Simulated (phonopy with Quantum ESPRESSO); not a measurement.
# NbB₂: zone-centre modes as displacements

NbB₂, hexagonal, space group P6/mmm (No. 191), with a = 3.073 Å and c = 3.276 Å. Drawn are two of the zone-centre modes. The arrows give direction and relative size of each atom's displacement. Modes computed with LDA in Quantum ESPRESSO and phonopy by finite displacements in a 1 × 1 × 1 supercell (15 × 15 × 12 k-points for the unit cell).

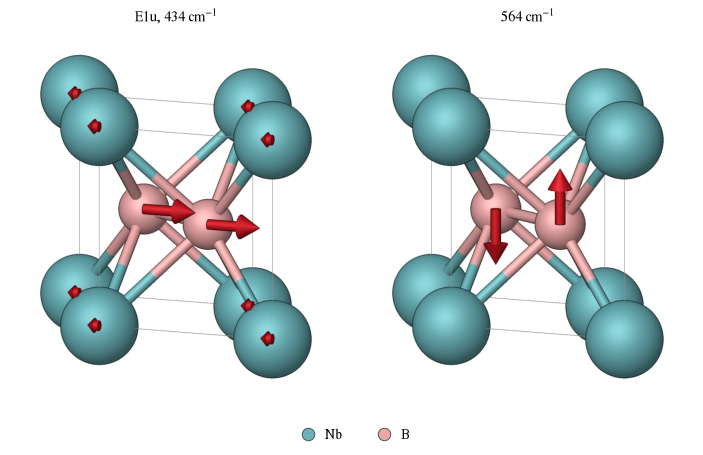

The E1u mode at 434 cm⁻¹ is twofold, so the motion can also point elsewhere; in it B has 81 % of the kinetic energy. The mode at 564 cm⁻¹: only B atoms move.

Measured cost: 86 s on 4 threads of Arm Neoverse V2, shared host (Quantum ESPRESSO, forces on displaced supercells, LDA, NbB2, 3 atoms, k-mesh 15×15×12, supercell 1×1×1).

[This study's Quantum ESPRESSO runs used version 7.5.]
